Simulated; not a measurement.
**SiGeH₅+ (triplet): trial inputs and their diagnosis**

2 inputs are run for SiGeH₅+ (triplet) as typed; the log has to tell whether the result can be used and what must change.

The runs use an electronic-structure code, Gaussian basis; the settings change from run to run.

21 further runs of the same task are left out: 9 that didn't finish, 12 set aside as unsound or not needed. Runs told in other sessions of the task aren't counted.

**1. The geometry**

The geometry is a PBE0/def2-TZVP stationary point (not a proven minimum) of the parent state, kept for this charge and spin. No spin-orbit coupling is included. The filled d shell of Ge may be among the frozen orbitals whatever the setting's name suggests.

7 atoms, charge 1, spin multiplicity 3.

Atoms are counted from 1 here; the program's logs count them from 0.

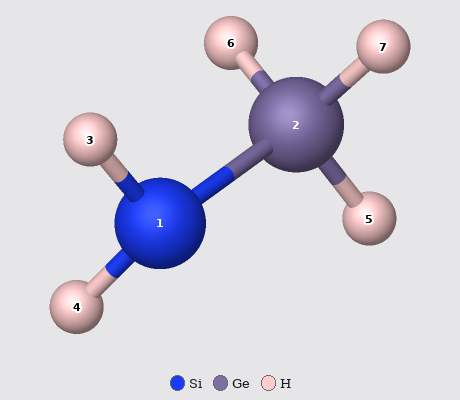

The geometry (silicon blue, germanium purple, hydrogen pink); atoms are numbered from 1 in the order of the file.

**2. Input 1**

The input, in.yaml:

```yaml
crystal:
  periodic: [false, false, false]
  atoms:
    - {symbol: Si, position_ang: [-0.081543, 0.000000, 1.698859]}
    - {symbol: Ge, position_ang: [0.016230, 0.000000, -0.670868]}
    - {symbol: H, position_ang: [0.513083, -1.216854, 2.317500]}
    - {symbol: H, position_ang: [0.513083, 1.216854, 2.317500]}
    - {symbol: H, position_ang: [-0.694920, 1.249004, -1.215853]}
    - {symbol: H, position_ang: [1.466162, 0.000000, -1.192785]}
    - {symbol: H, position_ang: [-0.694920, -1.249004, -1.215853]}
basis:
  gaussian: {orbitals: STO-3G}
total_charge: 1
magnetization: {spin_polarized: false, initial_magnetization: 2}
correlation: {method: fic_mrcisd_q, electrons: outside_noble_gas, active_space: {window: {electrons: 4, orbitals: 4}, states: [{multiplicity: 3, irrep: Sigma, weights: [1]}]}}
scf: {omitted_lower_state_checks: [cluster_reference]}
```

Launch:

```bash
> dft run in.yaml --threads 1 --pin off --events-out ev --progress --plain --max-ram 2393MiB
```

The log of the run:

```text
Functional definition: HF
  name "HF"
  cite "Fock, Z. Phys. 61, 126 (1930) doi:10.1007/BF01340294"
  parent pbe
  exchange = exact_x
  correlation = 0
these checks for a lower state are left out or cut short: cluster_reference
the irreps are read with x along [1.000, 0.000, -0.000], y along [0.000, -0.000, 1.000] and z along [-0.000, -1.000, -0.000] of the geometry given
480 factors; integrals over basis functions are off by at most 3.4e-8 eV
mean field evaluation 1: about -63672.1685 eV, gradient 8.6e0 eV
mean field evaluation 2: about -63672.1693 eV, gradient 8.6e0 eV
mean field evaluation 4: about -63672.8214 eV, gradient 5.5e-1 eV
mean field evaluation 8: about -63672.8250 eV, gradient 2.8e-6 eV
mean field -63672.82500077 eV, -2339.9331597873 hartree, gradient 6.0e-6 eV, S^2 2.000000; 0 other end points of the search recorded, 0 dependent functions left out
reference -63672.82500077 eV, -2339.9331597873 hartree; 26, 24 occupied and 6, 8 virtual orbitals, 480 factors
Error: the irrep Sigma is not accepted for these orbitals, which take A', A'', or 1 to 2
```

It took 0.33 s on 1 thread of AMD EPYC 7B13, shared host.

What is wrong: The run stopped with an error. The symmetry label isn't among those of the (sub)group in which the program labels its orbitals. To mend it, name an irrep that the log lists.

**3. Input 2**

The input, in.yaml:

```yaml
crystal:
  periodic: [false, false, false]
  atoms:
    - {symbol: Si, position_ang: [-0.081543, 0.000000, 1.698859]}
    - {symbol: Ge, position_ang: [0.016230, 0.000000, -0.670868]}
    - {symbol: H, position_ang: [0.513083, -1.216854, 2.317500]}
    - {symbol: H, position_ang: [0.513083, 1.216854, 2.317500]}
    - {symbol: H, position_ang: [-0.694920, 1.249004, -1.215853]}
    - {symbol: H, position_ang: [1.466162, 0.000000, -1.192785]}
    - {symbol: H, position_ang: [-0.694920, -1.249004, -1.215853]}
basis:
  gaussian: {orbitals: 6-31G}
total_charge: 1
magnetization: {spin_polarized: false, initial_magnetization: 2}
hamiltonian: {xc: hf}
frozen_core: true
output: {orbitals: {seedname: orbitals}}
```

Same command.

The log of the run:

```text
Error: YAML parse error: error: line 16 column 1: unknown field `frozen_core`, expected one of crystal, accuracy, basis, kpoints, hamiltonian, magnetization, projection, total_charge, correlation, batch, efield, external_charges, scf, relax, neb, saddle, md, ramp, phonons, dielectric, real_time, elastic, magnetic_configurations, gw, evaluate, workflow, output, checkpoint, execution
  --> <input>:16:1
   |
14 | magnetization: {spin_polarized: false, initial_magnetization: 2}
15 | hamiltonian: {xc: hf}
16 | frozen_core: true
   | ^ unknown field `frozen_core`, expected one of crystal, accuracy, basis, kpoints, hamiltonian, magnetization, projection, total_charge, correlation, batch, efield, external_charges, scf, relax, neb, saddle, md, ramp, phonons, dielectric, real_time, elastic, magnetic_configurations, gw, evaluate, workflow, output, checkpoint, execution
17 | output: {orbitals: {seedname: orbitals}}
   |
```

Wall time 0.03 s (1 thread of AMD EPYC 7B13, shared host).

What is wrong: The run was refused. The input holds a key that the program doesn't read here. Fix: remove it or spell it as the reference does.

**4. Summary**

| input | level | ended | cause | time |
| --- | --- | --- | --- | --- |
| 1 | MRCISD+Q(4,4)/STO-3G | stopped by an error | the symmetry label isn't among those of the (sub)group in which the program labels its orbitals | 0.33 s |
| 2 | HF (ROHF)/6-31G | refused | the input holds a key that the program doesn't read here | 0.03 s |

1 stopped by an error, 1 refused.
